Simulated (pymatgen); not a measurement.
# LiBH₄: powder lines when the lattice is scaled

LiBH₄ (space group Ama2, No. 40), with a = 6.449 Å, b = 5.307 Å and c = 5.292 Å. Kinematic patterns for X-rays of 0.7293 Å, computed for this cell and for copies with all axes scaled by +0.5 % and +2.0 %.

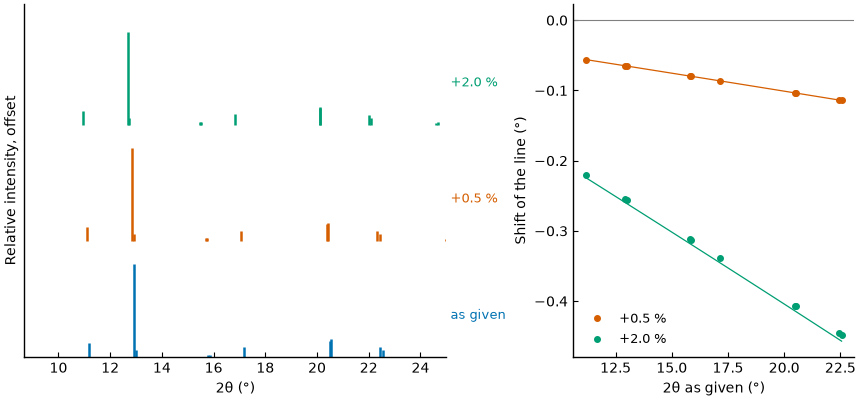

When every axis grows by 2.0 %, (011) at 11.17° moves by −0.22° and (311) at 22.55° by −0.45°. Differentiating Bragg's law gives Δ(2θ) = −2 tan θ · Δd/d (the curves on the right), so the same strain shifts lines at high angles most. That's why lattice constants are best taken from them.

What the underlying runs cost (pymatgen, X-ray powder pattern, LiBH4): 3 runs, 1.3 to 1.4 s each, on 1 thread of Arm Neoverse V2, shared host.
